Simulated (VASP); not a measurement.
# MnAs with PBE + D3(BJ) + U: from relaxation to properties, part 3 of 7

How well does PBE + D3(BJ) + U reproduce what experiment finds for MnAs? The cell is relaxed first, and properties follow on it. The start is a cell from a database of measured crystal structures.

VASP 6.6.1; PBE with D3(BJ), DFT+U (Mn d 3 eV), spin-polarised from a ferromagnetic start; plane waves and PAW (Mn_pv, As).

Still holding for the runs below: The magnetic state follows from one typed start and may not be the lowest. The k-mesh is coarse for a metal. A U on the itinerant d states of such a compound is hard to justify; it moves the bands at the Fermi level and favours large moments.

So far, moment of the cell, from the last line of the log (μB): step 2 (relaxing cell and atoms (PBE + D3(BJ) + U)) 7.99; step 3 (second relaxation) 7.99. The relaxed cell has a = 3.762, c = 5.971 Å (conventional setting).

The database entry behind the starting cell differs from later determinations by our own check (0.1 to 0.3 % short, probably kX units), so it need not match the best structure at ambient conditions.

## (4) Density, ELF and potential (PBE + D3(BJ) + U)

The relaxed cell gets a fresh self-consistent run, on a basis set for its own volume, to fix the density and to check the remaining stress.

INCAR reads:

```
SYSTEM = MnAs
PREC = Accurate
ENCUT = 400
EDIFF = 1E-06
NELM = 100
ISMEAR = 0
SIGMA = 0.05
LREAL = .FALSE.
ALGO = Normal
GGA = PE
IVDW = 12
NBANDS = 26
ISPIN = 2
MAGMOM = 4 4 0 0
LDAU = .TRUE.
LDAUTYPE = 2
LDAUL = 2 -1
LDAUU = 3 0
LDAUJ = 0 0
LDAUPRINT = 1
LASPH = .TRUE.
LMAXMIX = 4
LORBIT = 11
LWAVE = .FALSE.
LCHARG = .TRUE.
ISIF = 2
LELF = .TRUE.
LVHAR = .TRUE.
```

POSCAR reads:

```
MnAs
1.0
    3.7619062128      0.0000000000      0.0000000000
   -1.8809531064      3.2579063469      0.0000000000
    0.0000000000      0.0000000000      5.9710216440
Mn As
2 2
Direct
    0.0000000000      0.0000000000      0.0000000000
    0.0000000000      0.0000000000      0.5000000000
    0.3333333333      0.6666666667      0.2500000000
    0.6666666667      0.3333333333      0.7500000000
```

KPOINTS reads:

```
Automatic mesh
0
Gamma
6 6 4
0 0 0
```

PAW data sets: Mn_pv and As (PBE family, release 64).

The run is started by

```bash
$ mpirun -np 4 vasp_std
```

What it wrote:

```text
[banner, memory and clock lines left out]
running    4 mpi-ranks, on    1 nodes
 distrk:  each k-point on    4 cores,    1 groups
 distr:  one band on    1 cores,    4 groups

 POSCAR found type information on POSCAR MnAs
 POSCAR found :  2 types and       4 ions
 LDA part: xc-table for (Slater+PW92), standard interpolation
|                                                                             |
|           W    W    AA    RRRRR   N    N  II  N    N   GGGG   !!!           |
|           W    W   A  A   R    R  NN   N  II  NN   N  G    G  !!!           |
|           W    W  A    A  R    R  N N  N  II  N N  N  G       !!!           |
|           W WW W  AAAAAA  RRRRR   N  N N  II  N  N N  G  GGG   !            |
|           WW  WW  A    A  R   R   N   NN  II  N   NN  G    G                |
|           W    W  A    A  R    R  N    N  II  N    N   GGGG   !!!           |
|                                                                             |
|     The number of bands has been changed from the values supplied in        |
|     The orbitals not found in the WAVECAR file will be initialized with     |
|     random numbers, which is usually adequate. For correlated               |
|     calculations, however, you should redo the groundstate calculation.     |
|     I found NBANDS = 26. Now, NBANDS = 28.                                  |
|                                                                             |

 POSCAR, INCAR and KPOINTS ok, starting setup
 FFT: planning ... GRIDC
 FFT: planning ... GRID_SOFT
 FFT: planning ... GRID
 WAVECAR not read
 entering main loop
       N       E                     dE             d eps       ncg     rms          rms(c)
DAV:   1     0.295507976818E+03    0.29551E+03   -0.17546E+04  2576   0.114E+03
DAV:   2    -0.779777617876E+01   -0.30331E+03   -0.28996E+03  2388   0.341E+02
DAV:   3    -0.253776837131E+02   -0.17580E+02   -0.17167E+02  2700   0.896E+01
DAV:   4    -0.257306813469E+02   -0.35300E+00   -0.35184E+00  2592   0.121E+01
DAV:   5    -0.257349952136E+02   -0.43139E-02   -0.43135E-02  2564   0.157E+00    0.152E+01
DAV:   6    -0.256361636970E+02    0.98832E-01   -0.24444E+01  2476   0.529E+01    0.196E+01
DAV:   7    -0.247950161018E+02    0.84115E+00   -0.49854E+00  2472   0.253E+01    0.740E+00
DAV:   8    -0.248800563216E+02   -0.85040E-01   -0.36294E-01  2652   0.461E+00    0.430E+00
DAV:   9    -0.248507617608E+02    0.29295E-01   -0.84892E-02  2608   0.258E+00    0.171E+00
DAV:  10    -0.248802360358E+02   -0.29474E-01   -0.28063E-02  2588   0.175E+00    0.386E-01
DAV:  11    -0.248817568671E+02   -0.15208E-02   -0.41345E-03  2640   0.425E-01    0.123E-01
DAV:  12    -0.248818887080E+02   -0.13184E-03   -0.40300E-04  2488   0.150E-01    0.670E-02
DAV:  13    -0.248819377949E+02   -0.49087E-04   -0.95492E-05  2712   0.696E-02    0.434E-02
DAV:  14    -0.248819480534E+02   -0.10258E-04   -0.16076E-05  2524   0.329E-02    0.260E-02
DAV:  15    -0.248819520331E+02   -0.39798E-05   -0.34235E-06  2212   0.165E-02    0.698E-03
DAV:  16    -0.248819516367E+02    0.39645E-06   -0.25105E-06  2096   0.839E-03
   1 F= -.26254900E+02 E0= -.26254278E+02  d E =-.124449E-02  mag=     7.9928
```

It took 21 s on 4 MPI ranks of Intel Xeon Platinum 8259CL at 2.50GHz (Skylake/Cascade Lake), shared host; peak memory 0.58 GiB; 80 s of CPU time.

OUTCAR, selected parts (step 4):

```text
 Found     21 irreducible k-points:

   k-points           NKPTS =     21   k-points in BZ     NKDIM =     21   number of bands    NBANDS=     28

   NELECT =      36.0000    total number of electrons

atom =   1  type =  1  l = 2

 onsite density matrix

spin component  1

  0.9044 -0.0000  0.0000  0.0214 -0.0000
 -0.0000  0.8861 -0.0000 -0.0000  0.0214
  0.0000 -0.0000  0.9206  0.0000 -0.0000
  0.0214 -0.0000  0.0000  0.8861 -0.0000
 -0.0000  0.0214 -0.0000 -0.0000  0.9044

spin component  2

  0.0763  0.0000  0.0000 -0.0639  0.0000
  0.0000  0.1190  0.0000 -0.0000 -0.0639
  0.0000  0.0000  0.0528 -0.0000 -0.0000
 -0.0639 -0.0000 -0.0000  0.1190  0.0000
  0.0000 -0.0639 -0.0000  0.0000  0.0763

 occupancies and eigenvectors

  o =  0.0302  v =  0.0000  0.0000  0.0000  0.0000  0.0000  0.0002 -0.5844 -0.0000  0.0001 -0.8115      0.0000  0.0000  0.0000  0.0000  0.0000  0.0000  0.0000  0.0000  0.0000  0.0000
  o =  0.0302  v =  0.0000  0.0000  0.0000  0.0000  0.0000 -0.8115 -0.0001 -0.0000 -0.5844 -0.0002      0.0000  0.0000  0.0000  0.0000  0.0000  0.0000  0.0000  0.0000  0.0000  0.0000
  o =  0.0528  v =  0.0000  0.0000  0.0000  0.0000  0.0000 -0.0000  0.0000 -1.0000 -0.0000  0.0000      0.0000  0.0000  0.0000  0.0000  0.0000  0.0000  0.0000  0.0000  0.0000  0.0000
  o =  0.1650  v =  0.0000  0.0000  0.0000  0.0000  0.0000 -0.0000  0.8115  0.0000  0.0000 -0.5844      0.0000  0.0000  0.0000  0.0000  0.0000  0.0000  0.0000  0.0000  0.0000  0.0000
  o =  0.1650  v =  0.0000  0.0000  0.0000  0.0000  0.0000 -0.5844 -0.0000 -0.0000  0.8115  0.0000      0.0000  0.0000  0.0000  0.0000  0.0000  0.0000  0.0000  0.0000  0.0000  0.0000
  o =  0.8720  v =  0.0000 -0.8345  0.0000 -0.0000  0.5510  0.0000  0.0000  0.0000  0.0000  0.0000      0.0000  0.0000  0.0000  0.0000  0.0000  0.0000  0.0000  0.0000  0.0000  0.0000
  o =  0.8720  v =  0.5510  0.0000 -0.0000 -0.8345  0.0000  0.0000  0.0000  0.0000  0.0000  0.0000      0.0000  0.0000  0.0000  0.0000  0.0000  0.0000  0.0000  0.0000  0.0000  0.0000
  o =  0.9185  v =  0.0000  0.5510  0.0000  0.0000  0.8345  0.0000  0.0000  0.0000  0.0000  0.0000      0.0000  0.0000  0.0000  0.0000  0.0000  0.0000  0.0000  0.0000  0.0000  0.0000
  o =  0.9185  v = -0.8345  0.0000 -0.0000 -0.5510  0.0000  0.0000  0.0000  0.0000  0.0000  0.0000      0.0000  0.0000  0.0000  0.0000  0.0000  0.0000  0.0000  0.0000  0.0000  0.0000
  o =  0.9206  v =  0.0000 -0.0000  1.0000 -0.0000 -0.0000  0.0000  0.0000  0.0000  0.0000  0.0000      0.0000  0.0000  0.0000  0.0000  0.0000  0.0000  0.0000  0.0000  0.0000  0.0000

atom =   2  type =  1  l = 2

 onsite density matrix

spin component  1

  0.9044 -0.0000  0.0000 -0.0214 -0.0000
 -0.0000  0.8861  0.0000 -0.0000 -0.0214
  0.0000  0.0000  0.9206 -0.0000 -0.0000
 -0.0214 -0.0000 -0.0000  0.8861  0.0000
 -0.0000 -0.0214 -0.0000  0.0000  0.9044

spin component  2

  0.0763  0.0000  0.0000  0.0639  0.0000
  0.0000  0.1190 -0.0000 -0.0000  0.0639
  0.0000 -0.0000  0.0528  0.0000 -0.0000
  0.0639 -0.0000  0.0000  0.1190 -0.0000
  0.0000  0.0639 -0.0000 -0.0000  0.0763

 occupancies and eigenvectors

  o =  0.0302  v =  0.0000  0.0000  0.0000  0.0000  0.0000  0.0001  0.5844 -0.0000 -0.0001 -0.8115      0.0000  0.0000  0.0000  0.0000  0.0000  0.0000  0.0000  0.0000  0.0000  0.0000
  o =  0.0302  v =  0.0000  0.0000  0.0000  0.0000  0.0000 -0.8115  0.0001 -0.0000  0.5844 -0.0001      0.0000  0.0000  0.0000  0.0000  0.0000  0.0000  0.0000  0.0000  0.0000  0.0000
  o =  0.0528  v =  0.0000  0.0000  0.0000  0.0000  0.0000 -0.0000 -0.0000 -1.0000  0.0000  0.0000      0.0000  0.0000  0.0000  0.0000  0.0000  0.0000  0.0000  0.0000  0.0000  0.0000
  o =  0.1650  v =  0.0000  0.0000  0.0000  0.0000  0.0000 -0.0000 -0.8115  0.0000 -0.0000 -0.5844      0.0000  0.0000  0.0000  0.0000  0.0000  0.0000  0.0000  0.0000  0.0000  0.0000
  o =  0.1650  v =  0.0000  0.0000  0.0000  0.0000  0.0000 -0.5844  0.0000 -0.0000 -0.8115  0.0000      0.0000  0.0000  0.0000  0.0000  0.0000  0.0000  0.0000  0.0000  0.0000  0.0000
  o =  0.8720  v =  0.0000  0.8345  0.0000 -0.0000  0.5510  0.0000  0.0000  0.0000  0.0000  0.0000      0.0000  0.0000  0.0000  0.0000  0.0000  0.0000  0.0000  0.0000  0.0000  0.0000
  o =  0.8720  v =  0.5510  0.0000 -0.0000  0.8345  0.0000  0.0000  0.0000  0.0000  0.0000  0.0000      0.0000  0.0000  0.0000  0.0000  0.0000  0.0000  0.0000  0.0000  0.0000  0.0000
  o =  0.9185  v =  0.0000  0.5510 -0.0000  0.0000 -0.8345  0.0000  0.0000  0.0000  0.0000  0.0000      0.0000  0.0000  0.0000  0.0000  0.0000  0.0000  0.0000  0.0000  0.0000  0.0000
  o =  0.9185  v = -0.8345  0.0000 -0.0000  0.5510  0.0000  0.0000  0.0000  0.0000  0.0000  0.0000      0.0000  0.0000  0.0000  0.0000  0.0000  0.0000  0.0000  0.0000  0.0000  0.0000
  o =  0.9206  v =  0.0000 -0.0000 -1.0000 -0.0000  0.0000  0.0000  0.0000  0.0000  0.0000  0.0000      0.0000  0.0000  0.0000  0.0000  0.0000  0.0000  0.0000  0.0000  0.0000  0.0000

 E-fermi :   6.2656

 spin component 1
 k-point     1 :       0.0000    0.0000    0.0000
  band No.  band energies     occupation
    ...
     15       1.8321      1.00000
     16       1.8321      1.00000
     17       2.4067      1.00000
     18       2.4067      1.00000
     19       3.4928      1.00000
     20       6.8462      0.00000
     21       6.8462      0.00000
     22       7.3867      0.00000
     23       8.2960      0.00000
     24       8.2960      0.00000
    ...

 k-point     2 :       0.1667    0.0000    0.0000
  band No.  band energies     occupation
    ...
     17       2.3138      1.00000
     18       2.3986      1.00000
     19       3.4712      1.00000
     20       4.8944      1.00000
     21       6.1143      0.99999
     22       6.6828      0.00000
     23       7.5835      0.00000
     24       8.3800      0.00000
     25      11.0042      0.00000
     26      11.7948      0.00000
    ...

 k-point     3 :       0.3333   -0.0000    0.0000
  band No.  band energies     occupation
    ...
     18       2.3839      1.00000
     19       3.1276      1.00000
     20       3.3681      1.00000
     21       4.8294      1.00000
     22       4.9588      1.00000
     23       7.0463      0.00000
     24       8.4409      0.00000
     25      10.4706      0.00000
     26      11.0872      0.00000
     27      11.1624      0.00000
    ...

 k-point     4 :       0.5000   -0.0000    0.0000
  band No.  band energies     occupation
    ...
     19       2.5172      1.00000
     20       3.0211      1.00000
     21       3.9554      1.00000
     22       4.3934      1.00000
     23       6.0816      1.00000
     24       8.4573      0.00000
     25      10.3783      0.00000
     26      10.4511      0.00000
     27      11.1360      0.00000
     28      11.8894      0.00000

 Edisp (eV)   -1.37295

  Total       0.00219     0.00219    -0.00357     0.00000     0.00000    -0.00000
  in kB       0.04804     0.04804    -0.07824     0.00000     0.00000    -0.00000
  external pressure =        0.01 kB  Pullay stress =        0.00 kB

 POSITION                                       TOTAL-FORCE (eV/Angst)
 -----------------------------------------------------------------------------------
      0.00000      0.00000      0.00000         0.000000      0.000000      0.000000
      0.00000      0.00000      2.98551         0.000000      0.000000      0.000000
     -0.00000      2.17194      1.49276        -0.000000      0.000000     -0.000000
      1.88095      1.08597      4.47827        -0.000000     -0.000000      0.000000
 -----------------------------------------------------------------------------------
    total drift:                               -0.000000      0.000000     -0.000000

  FREE ENERGIE OF THE ION-ELECTRON SYSTEM (eV)
  ---------------------------------------------------
  free  energy   TOTEN  =       -26.2549002963 eV

  energy  without entropy=      -26.2536558056  energy(sigma->0) =      -26.25427805

[... 10 parts as in an earlier step ...]

[... 9 further parts left out ...]
```

With spin, VASP writes an ELF for each channel.

Numbers from this step:

```yaml
scf_cycles: 16
bands: 28
pressure: 5.95e-4 GPa
```

Valence electrons inside each PAW sphere by angular momentum. Sphere charges, by row:

| atom | s (e) | p (e) | d (e) | tot (e) |
| --- | --- | --- | --- | --- |
| Mn1 | 0.277 | 6.23 | 4.925 | 11.43 |
| Mn2 | 0.277 | 6.23 | 4.925 | 11.43 |
| As3 | 1.242 | 1.534 | 0.032 | 2.807 |
| As4 | 1.242 | 1.534 | 0.032 | 2.807 |

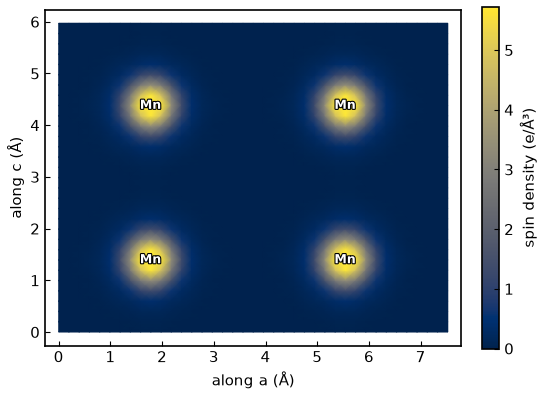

Spin density in the ac plane at fractional y = 0.000, with atoms of Mn within 0.2 Å of it. The map starts off the cell's origin, so that atoms lie inside it.

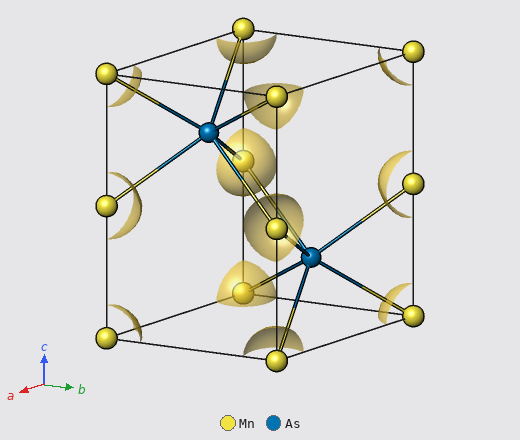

Surface of spin density = 0.57 e/Å³, which holds about 70 % of the integral of its size. Bonds to atoms that aren't drawn are left out.

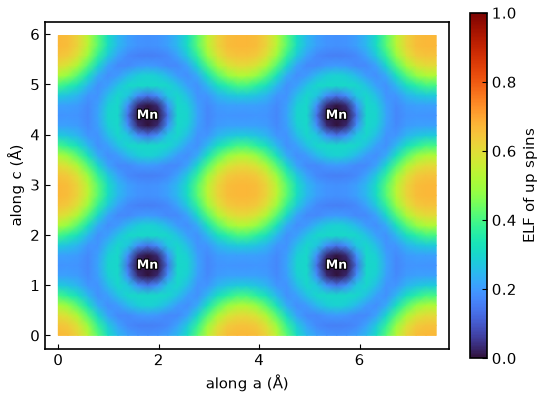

ELF of up spins in the ac plane at fractional y = 0.000, with atoms of Mn within 0.2 Å of it. It is the smooth field of the valence electrons, not physical close to the nuclei. The map starts off the cell's origin, so that atoms lie inside it.

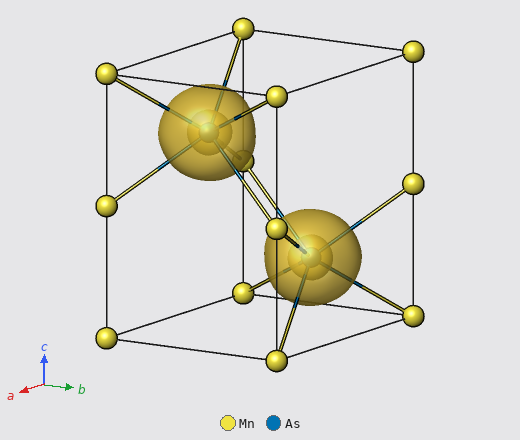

Surface of ELF of up spins = 0.75. Bonds to atoms that aren't drawn are left out.

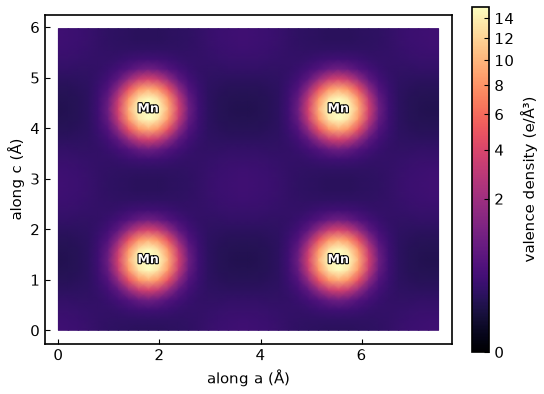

Valence density in the ac plane at fractional y = 0.000, with atoms of Mn within 0.2 Å of it. It is the smooth field of the valence electrons, not physical close to the nuclei. The map starts off the cell's origin, so that atoms lie inside it. The colour scale is stretched toward low values.

In this run the pressure is 0.00 GPa, small enough to go on.

(Continued in part 4 of 7.)

[Lines on the potential files, build, host, timing and source positions are cut from VASP's logs without a mark.]

[Logs are printed without paths, hosts, clocks, repeated set-up lines and the standing remarks that a program may print on its own settings, such as how far it seeks lower states.]

[Hosts, paths, dates, database ids (printed as entryN), source tags and the programs' standing remarks are cut or masked in the printed files.]

[A measured line is paired with the nearest computed mode of its activity, which favours agreement.]

[In band tables of VASP the shares of atoms and orbitals are scaled to a sum of 1 inside the atoms' spheres.]
